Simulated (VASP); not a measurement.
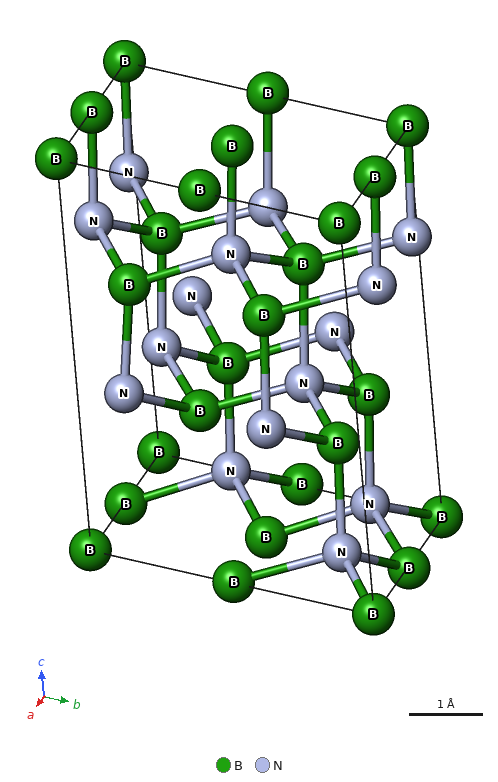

The starting structure (ball-and-stick view of the reduced cell, seen slightly off an axis). An atom can appear more than once, as a periodic image. Near neighbours in the periodic cell (some may lie outside the picture): B has 3 N at 1.43 to 1.62 Å; B has 4 N at 1.50 to 1.70 Å; N has 4 B at 1.43 to 1.70 Å.

## B$_{12}$N$_{11}$: geometry relaxation (part 1 of 9)

B$_{12}$N$_{11}$ (defect cell, 23 atoms in the cell), computed with Kohn-Sham DFT of a periodic cell, PBEsol, VASP PAW PBE potentials, recommended, spin-polarised (VASP 6.6.1).

The structure derives from an entry of the Crystallography Open Database. It belongs to a series of runs on one base structure; here: atoms moved at random by about 0.05 A.

### INCAR
```
SYSTEM = B12N11
ALGO = Normal
EDIFF = 1E-5
EDIFFG = -0.03
ENCUT = 450
GGA = PS
IBRION = 2
ISIF = 2
ISMEAR = 0
ISPIN = 2
ISYM = 0
KPAR = 4
LASPH = .TRUE.
LCHARG = .FALSE.
LORBIT = 11
LREAL = Auto
LWAVE = .FALSE.
MAGMOM = -0.6 0.6 -0.6 0 -0.6 0 0 0 0 0 0 0 0 0 0 0 0 0 0 0 0 0 0
NELECT = 92.0
NELM = 120
NSW = 60
NUPDOWN = 0
PREC = Accurate
SIGMA = 0.03
```

### KPOINTS
```
k-points
0
G
  3 4 4
  0 0 0
```

### POSCAR
```
B12N11
1.0
    0.0000000000      5.4225000000      5.4225000000
    3.6150000000      0.0000000000      3.6150000000
    3.6150000000      3.6150000000      0.0000000000
B N
12 11
Direct
   -0.0007440000     -0.0146240000      0.0105050000
   -0.0046220000      0.0118690000      0.4935910000
    0.0032460000      0.4996110000      0.0004020000
   -0.0018330000      0.5095970000      0.4959680000
    0.3311090000      0.0072070000      0.0059370000
    0.3303160000      0.0005180000      0.4916160000
    0.3304760000      0.5019810000     -0.0003220000
    0.3280160000      0.5013970000      0.4954420000
    0.6768820000      0.0009800000     -0.0074310000
    0.6647430000     -0.0054660000      0.5134060000
    0.6720060000      0.4969320000     -0.0009430000
    0.6686260000      0.4896830000      0.4937010000
    0.0781910000      0.1131600000      0.6321900000
    0.0845380000      0.6431760000      0.1192550000
    0.0834990000      0.6263310000      0.6240140000
    0.4055680000      0.1354640000      0.1318300000
    0.4187970000      0.1192040000      0.6196630000
    0.4149260000      0.6303190000      0.1239970000
    0.4125410000      0.6297960000      0.6187330000
    0.7478920000      0.1209630000      0.1405960000
    0.7484030000      0.1252450000      0.6216750000
    0.7439660000      0.6291570000      0.1304920000
    0.7507250000      0.6278310000      0.6297640000
```

Run as:
```bash
cat potpaw_PBE.64/B/POTCAR potpaw_PBE.64/N/POTCAR > POTCAR
mpirun -np 4 vasp_std > vasp.out
```

### OSZICAR
```
N       E                     dE             d eps       ncg     rms          rms(c)
DAV:   1     0.353913077376E+03    0.35391E+03   -0.45359E+04  6136   0.136E+03
DAV:   2    -0.179782196715E+03   -0.53370E+03   -0.51913E+03  7780   0.303E+02
DAV:   3    -0.202353663783E+03   -0.22571E+02   -0.22376E+02  7632   0.660E+01
DAV:   4    -0.202614130844E+03   -0.26047E+00   -0.25944E+00  7624   0.715E+00
DAV:   5    -0.202617678640E+03   -0.35478E-02   -0.35433E-02  7600   0.772E-01    0.221E+01
DAV:   6    -0.193068245197E+03    0.95494E+01   -0.31123E+01  7152   0.202E+01    0.107E+01
DAV:   7    -0.192265831481E+03    0.80241E+00   -0.17306E+00  7408   0.558E+00    0.641E+00
DAV:   8    -0.192021370081E+03    0.24446E+00   -0.51942E-01  7208   0.280E+00    0.128E+00
DAV:   9    -0.192031514010E+03   -0.10144E-01   -0.26285E-02  7304   0.884E-01    0.444E-01
DAV:  10    -0.192031246447E+03    0.26756E-03   -0.44384E-03  7536   0.280E-01    0.203E-01
DAV:  11    -0.192031226521E+03    0.19926E-04   -0.61766E-04  7296   0.110E-01    0.781E-02
DAV:  12    -0.192031246846E+03   -0.20325E-04   -0.11825E-04  7448   0.506E-02    0.262E-02
DAV:  13    -0.192031253633E+03   -0.67877E-05   -0.18517E-05  4856   0.219E-02
   1 F= -.19203125E+03 E0= -.19202978E+03  d E =-.192031E+03  mag=     0.0001
       N       E                     dE             d eps       ncg     rms          rms(c)
DAV:   1    -0.191208632341E+03    0.82261E+00   -0.45628E+02  6545   0.984E+01    0.775E+00
DAV:   2    -0.192187844006E+03   -0.97921E+00   -0.13737E+01  7632   0.164E+01    0.367E+00
DAV:   3    -0.192047659771E+03    0.14018E+00   -0.31210E-01  7664   0.286E+00    0.279E+00
DAV:   4    -0.191992269146E+03    0.55391E-01   -0.18597E-01  7424   0.201E+00    0.881E-01
DAV:   5    -0.191988971151E+03    0.32980E-02   -0.27945E-02  7680   0.816E-01    0.347E-01
DAV:   6    -0.191988976365E+03   -0.52144E-05   -0.49909E-03  7472   0.323E-01    0.144E-01
DAV:   7    -0.191988932440E+03    0.43926E-04   -0.43380E-04  7360   0.953E-02    0.633E-02
DAV:   8    -0.191988929443E+03    0.29969E-05   -0.59271E-05  7280   0.339E-02
   2 F= -.19198893E+03 E0= -.19198746E+03  d E =0.423242E-01  mag=    -0.0000
       N       E                     dE             d eps       ncg     rms          rms(c)
DAV:   1    -0.192670144609E+03   -0.68121E+00   -0.12362E+02  6222   0.511E+01    0.281E+00
DAV:   2    -0.192846328432E+03   -0.17618E+00   -0.28124E+00  7632   0.741E+00    0.153E+00
DAV:   3    -0.192813786942E+03    0.32541E-01   -0.71117E-02  7696   0.138E+00    0.100E+00
DAV:   4    -0.192803154417E+03    0.10633E-01   -0.42971E-02  7344   0.968E-01    0.292E-01
DAV:   5    -0.192803007522E+03    0.14689E-03   -0.58304E-03  7664   0.375E-01    0.154E-01
DAV:   6    -0.192803035772E+03   -0.28249E-04   -0.84267E-04  7424   0.133E-01    0.663E-02
DAV:   7    -0.192803022966E+03    0.12806E-04   -0.60628E-05  7232   0.384E-02    0.270E-02
DAV:   8    -0.192803021904E+03    0.10621E-05   -0.11221E-05  4608   0.155E-02
   3 F= -.19280302E+03 E0= -.19280195E+03  d E =-.771768E+00  mag=    -0.0000
       N       E                     dE             d eps       ncg     rms          rms(c)
DAV:   1    -0.192866997774E+03   -0.63975E-01   -0.31076E+01  6360   0.256E+01    0.125E+00
DAV:   2    -0.192909424138E+03   -0.42426E-01   -0.66232E-01  7696   0.356E+00    0.710E-01
DAV:   3    -0.192901148746E+03    0.82754E-02   -0.14638E-02  7552   0.666E-01    0.410E-01
DAV:   4    -0.192899062061E+03    0.20867E-02   -0.11655E-02  7344   0.510E-01    0.111E-01
DAV:   5    -0.192899064332E+03   -0.22717E-05   -0.17155E-03  7328   0.209E-01    0.737E-02
DAV:   6    -0.192899082339E+03   -0.18006E-04   -0.20512E-04  7424   0.665E-02    0.284E-02
DAV:   7    -0.192899074641E+03    0.76977E-05   -0.28028E-05  5488   0.259E-02
   4 F= -.19289907E+03 E0= -.19289751E+03  d E =-.960527E-01  mag=    -0.0000
       N       E                     dE             d eps       ncg     rms          rms(c)
DAV:   1    -0.192907946477E+03   -0.88641E-02   -0.17352E+00  6352   0.608E+00    0.276E-01
DAV:   2    -0.192910272151E+03   -0.23257E-02   -0.36849E-02  7696   0.837E-01    0.170E-01
DAV:   3    -0.192909789984E+03    0.48217E-03   -0.83229E-04  7536   0.159E-01    0.953E-02
DAV:   4    -0.192909671298E+03    0.11869E-03   -0.69252E-04  7392   0.125E-01    0.251E-02
DAV:   5    -0.192909671381E+03   -0.83230E-07   -0.10702E-04  7264   0.524E-02    0.184E-02
DAV:   6    -0.192909672430E+03   -0.10488E-05   -0.11018E-05  4504   0.162E-02
   5 F= -.19290967E+03 E0= -.19290821E+03  d E =-.106651E+00  mag=    -0.0000
       N       E                     dE             d eps       ncg     rms          rms(c)
DAV:   1    -0.192957101988E+03   -0.47431E-01   -0.67888E+00  6136   0.120E+01    0.568E-01
DAV:   2    -0.192963628794E+03   -0.65268E-02   -0.12928E-01  7680   0.155E+00    0.314E-01
DAV:   3    -0.192962150864E+03    0.14779E-02   -0.38456E-03  7568   0.322E-01    0.165E-01
DAV:   4    -0.192961883057E+03    0.26781E-03   -0.16424E-03  7552   0.186E-01    0.544E-02
DAV:   5    -0.192961875603E+03    0.74540E-05   -0.19426E-04  7440   0.722E-02    0.277E-02
DAV:   6    -0.192961877843E+03   -0.22402E-05   -0.28928E-05  5568   0.252E-02
   6 F= -.19296188E+03 E0= -.19296074E+03  d E =-.522054E-01  mag=    -0.0000
       N       E                     dE             d eps       ncg     rms          rms(c)
DAV:   1    -0.192965620332E+03   -0.37447E-02   -0.11055E+00  6184   0.485E+00    0.223E-01
DAV:   2    -0.192966842066E+03   -0.12217E-02   -0.20695E-02  7696   0.620E-01    0.126E-01
DAV:   3    -0.192966606534E+03    0.23553E-03   -0.57322E-04  7536   0.127E-01    0.673E-02
DAV:   4    -0.192966563950E+03    0.42585E-04   -0.26595E-04  7568   0.748E-02    0.216E-02
DAV:   5    -0.192966562482E+03    0.14675E-05   -0.28989E-05  5600   0.292E-02
   7 F= -.19296656E+03 E0= -.19296587E+03  d E =-.568901E-01  mag=    -0.0000
       N       E                     dE             d eps       ncg     rms          rms(c)
DAV:   1    -0.193003043104E+03   -0.36479E-01   -0.42121E+00  6142   0.923E+00    0.424E-01
DAV:   2    -0.193006530522E+03   -0.34874E-02   -0.74241E-02  7664   0.113E+00    0.231E-01
DAV:   3    -0.193005625026E+03    0.90550E-03   -0.23748E-03  7680   0.272E-01    0.120E-01
DAV:   4    -0.193005502942E+03    0.12208E-03   -0.10245E-03  7536   0.146E-01    0.453E-02
DAV:   5    -0.193005493115E+03    0.98268E-05   -0.10019E-04  7568   0.510E-02    0.207E-02
DAV:   6    -0.193005493975E+03   -0.86025E-06   -0.14627E-05  4880   0.185E-02
   8 F= -.19300549E+03 E0= -.19300501E+03  d E =-.389315E-01  mag=     0.0000
       N       E                     dE             d eps       ncg     rms          rms(c)
DAV:   1    -0.193017474436E+03   -0.11981E-01   -0.88207E+00  6142   0.134E+01    0.599E-01
DAV:   2    -0.193025481691E+03   -0.80073E-02   -0.15527E-01  7664   0.163E+00    0.328E-01
DAV:   3    -0.193023497170E+03    0.19845E-02   -0.42221E-03  7680   0.367E-01    0.166E-01
DAV:   4    -0.193023248792E+03    0.24838E-03   -0.22340E-03  7680   0.216E-01    0.562E-02
DAV:   5    -0.193023226281E+03    0.22511E-04   -0.25723E-04  7360   0.876E-02    0.270E-02
DAV:   6    -0.193023230360E+03   -0.40784E-05   -0.40968E-05  6064   0.308E-02
   9 F= -.19302323E+03 E0= -.19302320E+03  d E =-.566679E-01  mag=     0.0000
       N       E                     dE             d eps       ncg     rms          rms(c)
DAV:   1    -0.193061947765E+03   -0.38721E-01   -0.31348E+00  6154   0.749E+00    0.496E-01
DAV:   2    -0.193062112925E+03   -0.16516E-03   -0.70392E-02  7664   0.112E+00    0.237E-01
DAV:   3    -0.193061024398E+03    0.10885E-02   -0.35079E-03  7616   0.313E-01    0.116E-01
DAV:   4    -0.193060941479E+03    0.82919E-04   -0.10353E-03  7568   0.143E-01    0.500E-02
DAV:   5    -0.193060925640E+03    0.15839E-04   -0.87421E-05  7600   0.472E-02    0.220E-02
DAV:   6    -0.193060926037E+03   -0.39679E-06   -0.14554E-05  5024   0.191E-02
  10 F= -.19306093E+03 E0= -.19306022E+03  d E =-.376957E-01  mag=    -0.0000
       N       E                     dE             d eps       ncg     rms          rms(c)
DAV:   1    -0.193103229293E+03   -0.42304E-01   -0.28286E+01  6136   0.226E+01    0.140E+00
DAV:   2    -0.193119010920E+03   -0.15782E-01   -0.64076E-01  7568   0.333E+00    0.710E-01
DAV:   3    -0.193107863998E+03    0.11147E-01   -0.26531E-02  7664   0.892E-01    0.319E-01
DAV:   4    -0.193107175854E+03    0.68814E-03   -0.97130E-03  7616   0.440E-01    0.125E-01
DAV:   5    -0.193107014023E+03    0.16183E-03   -0.10330E-03  7472   0.177E-01    0.485E-02
DAV:   6    -0.193107025342E+03   -0.11319E-04   -0.17879E-04  7456   0.677E-02    0.205E-02
DAV:   7    -0.193107024007E+03    0.13342E-05   -0.14842E-05  4720   0.182E-02
  11 F= -.19310702E+03 E0= -.19310702E+03  d E =-.837936E-01  mag=     0.0000
       N       E                     dE             d eps       ncg     rms          rms(c)
DAV:   1    -0.193109852073E+03   -0.28267E-02   -0.16360E+00  6136   0.545E+00    0.331E-01
DAV:   2    -0.193110602006E+03   -0.74993E-03   -0.35020E-02  7664   0.789E-01    0.172E-01
DAV:   3    -0.193109964554E+03    0.63745E-03   -0.14964E-03  7632   0.205E-01    0.741E-02
DAV:   4    -0.193109929799E+03    0.34755E-04   -0.46422E-04  7632   0.944E-02    0.290E-02
DAV:   5    -0.193109921833E+03    0.79662E-05   -0.43640E-05  6784   0.363E-02
  12 F= -.19310992E+03 E0= -.19310992E+03  d E =-.866915E-01  mag=    -0.0000
       N       E                     dE             d eps       ncg     rms          rms(c)
DAV:   1    -0.193146467632E+03   -0.36538E-01   -0.20377E+00  6136   0.593E+00    0.364E-01
DAV:   2    -0.193146271300E+03    0.19633E-03   -0.36897E-02  7648   0.737E-01    0.181E-01
DAV:   3    -0.193145453311E+03    0.81799E-03   -0.18033E-03  7616   0.214E-01    0.655E-02
DAV:   4    -0.193145431360E+03    0.21950E-04   -0.41608E-04  7648   0.903E-02    0.272E-02
DAV:   5    -0.193145422425E+03    0.89351E-05   -0.46845E-05  6640   0.371E-02
  13 F= -.19314542E+03 E0= -.19314542E+03  d E =-.355006E-01  mag=     0.0000
       N       E                     dE             d eps       ncg     rms          rms(c)
DAV:   1    -0.193247187256E+03   -0.10176E+00   -0.18595E+01  6136   0.179E+01    0.112E+00
DAV:   2    -0.193244440344E+03    0.27469E-02   -0.34888E-01  7616   0.225E+00    0.564E-01
DAV:   3    -0.193236463270E+03    0.79771E-02   -0.18010E-02  7648   0.659E-01    0.196E-01
DAV:   4    -0.193236249926E+03    0.21334E-03   -0.36713E-03  7616   0.268E-01    0.820E-02
DAV:   5    -0.193236173984E+03    0.75942E-04   -0.42528E-04  7536   0.109E-01    0.303E-02
DAV:   6    -0.193236177680E+03   -0.36953E-05   -0.78905E-05  7216   0.435E-02
  14 F= -.19323618E+03 E0= -.19323618E+03  d E =-.126256E+00  mag=    -0.0000
       N       E                     dE             d eps       ncg     rms          rms(c)
DAV:   1    -0.193181634038E+03    0.54540E-01   -0.77286E+01  6210   0.366E+01    0.227E+00
DAV:   2    -0.193190727882E+03   -0.90938E-02   -0.14477E+00  7632   0.472E+00    0.117E+00
DAV:   3    -0.193155336933E+03    0.35391E-01   -0.71748E-02  7648   0.131E+00    0.412E-01
DAV:   4    -0.193153787258E+03    0.15497E-02   -0.16279E-02  7488   0.554E-01    0.162E-01
DAV:   5    -0.193153512827E+03    0.27443E-03   -0.15963E-03  7664   0.216E-01    0.693E-02
DAV:   6    -0.193153530503E+03   -0.17676E-04   -0.31106E-04  7376   0.846E-02    0.298E-02
DAV:   7    -0.193153528737E+03    0.17657E-05   -0.16998E-05  5216   0.201E-02
  15 F= -.19315353E+03 E0= -.19315353E+03  d E =-.436069E-01  mag=    -0.0000
       N       E                     dE             d eps       ncg     rms          rms(c)
DAV:   1    -0.193279662740E+03   -0.12613E+00   -0.46447E+01  6136   0.285E+01    0.167E+00
DAV:   2    -0.193286246485E+03   -0.65837E-02   -0.82224E-01  7584   0.368E+00    0.928E-01
DAV:   3    -0.193264848233E+03    0.21398E-01   -0.43415E-02  7664   0.972E-01    0.307E-01
DAV:   4    -0.193263918405E+03    0.92983E-03   -0.77148E-03  7536   0.385E-01    0.138E-01
DAV:   5    -0.193263749987E+03    0.16842E-03   -0.87267E-04  7552   0.146E-01    0.635E-02
DAV:   6    -0.193263741164E+03    0.88233E-05   -0.12643E-04  7488   0.569E-02    0.215E-02
DAV:   7    -0.193263738830E+03    0.23335E-05   -0.12401E-05  5168   0.167E-02
  16 F= -.19326374E+03 E0= -.19326374E+03  d E =-.153817E+00  mag=     0.0000
       N       E                     dE             d eps       ncg     rms          rms(c)
DAV:   1    -0.193276252176E+03   -0.12511E-01   -0.70538E+00  6142   0.110E+01    0.677E-01
DAV:   2    -0.193275294142E+03    0.95803E-03   -0.12041E-01  7616   0.136E+00    0.351E-01
DAV:   3    -0.193272097569E+03    0.31966E-02   -0.67981E-03  7664   0.394E-01    0.111E-01
DAV:   4    -0.193272000809E+03    0.96760E-04   -0.12352E-03  7552   0.156E-01    0.486E-02
DAV:   5    -0.193271977157E+03    0.23652E-04   -0.14820E-04  7600   0.624E-02    0.204E-02
DAV:   6    -0.193271977519E+03   -0.36132E-06   -0.23304E-05  5280   0.246E-02
  17 F= -.19327198E+03 E0= -.19327198E+03  d E =-.162056E+00  mag=     0.0000
       N       E                     dE             d eps       ncg     rms          rms(c)
DAV:   1    -0.193296431724E+03   -0.24455E-01   -0.15219E+00  6148   0.510E+00    0.307E-01
DAV:   2    -0.193295991081E+03    0.44064E-03   -0.24451E-02  7600   0.611E-01    0.161E-01
DAV:   3    -0.193295279660E+03    0.71142E-03   -0.15190E-03  7680   0.182E-01    0.475E-02
DAV:   4    -0.193295262344E+03    0.17316E-04   -0.24127E-04  7568   0.689E-02    0.225E-02
DAV:   5    -0.193295257986E+03    0.43584E-05   -0.25313E-05  5536   0.254E-02
  18 F= -.19329526E+03 E0= -.19329526E+03  d E =-.232805E-01  mag=    -0.0000
       N       E                     dE             d eps       ncg     rms          rms(c)
DAV:   1    -0.193307220856E+03   -0.11959E-01   -0.20495E+00  6166   0.592E+00    0.354E-01
DAV:   2    -0.193306779707E+03    0.44115E-03   -0.31915E-02  7584   0.707E-01    0.189E-01
DAV:   3    -0.193305812065E+03    0.96764E-03   -0.20214E-03  7648   0.213E-01    0.547E-02
DAV:   4    -0.193305789633E+03    0.22433E-04   -0.33105E-04  7568   0.807E-02    0.264E-02
DAV:   5    -0.193305783979E+03    0.56534E-05   -0.35851E-05  6448   0.297E-02
  19 F= -.19330578E+03 E0= -.19330578E+03  d E =-.338065E-01  mag=     0.0000
       N       E                     dE             d eps       ncg     rms          rms(c)
DAV:   1    -0.193344755618E+03   -0.38966E-01   -0.21323E-01  6268   0.214E+00    0.136E-01
DAV:   2    -0.193345134083E+03   -0.37846E-03   -0.65160E-03  7696   0.368E-01    0.784E-02
DAV:   3    -0.193345045478E+03    0.88605E-04   -0.23025E-04  7696   0.855E-02    0.461E-02
DAV:   4    -0.193345029851E+03    0.15627E-04   -0.13949E-04  7680   0.547E-02    0.160E-02
DAV:   5    -0.193345027764E+03    0.20869E-05   -0.92844E-06  4688   0.195E-02
  20 F= -.19334503E+03 E0= -.19334503E+03  d E =-.392438E-01  mag=    -0.0000
       N       E                     dE             d eps       ncg     rms          rms(c)
DAV:   1    -0.193428806640E+03   -0.83777E-01   -0.19208E+00  6136   0.641E+00    0.415E-01
DAV:   2    -0.193432274990E+03   -0.34684E-02   -0.58864E-02  7696   0.111E+00    0.235E-01
DAV:   3    -0.193431470261E+03    0.80473E-03   -0.20714E-03  7680   0.258E-01    0.138E-01
DAV:   4    -0.193431333538E+03    0.13672E-03   -0.12765E-03  7664   0.165E-01    0.479E-02
DAV:   5    -0.193431317244E+03    0.16294E-04   -0.97877E-05  7696   0.590E-02    0.245E-02
DAV:   6    -0.193431319494E+03   -0.22493E-05   -0.23606E-05  5472   0.226E-02
  21 F= -.19343132E+03 E0= -.19343132E+03  d E =-.125536E+00  mag=    -0.0000
       N       E                     dE             d eps       ncg     rms          rms(c)
DAV:   1    -0.193450216883E+03   -0.18900E-01   -0.76969E+00  6136   0.128E+01    0.838E-01
DAV:   2    -0.193464473805E+03   -0.14257E-01   -0.23733E-01  7712   0.223E+00    0.473E-01
DAV:   3    -0.193461224067E+03    0.32497E-02   -0.82460E-03  7680   0.516E-01    0.280E-01
```

The PBEsol relaxation behind this (23 atoms in its input) took 37 min (wall time) on 4 MPI ranks of AMD EPYC 9R45 (Zen 5). The host was shared with other jobs.
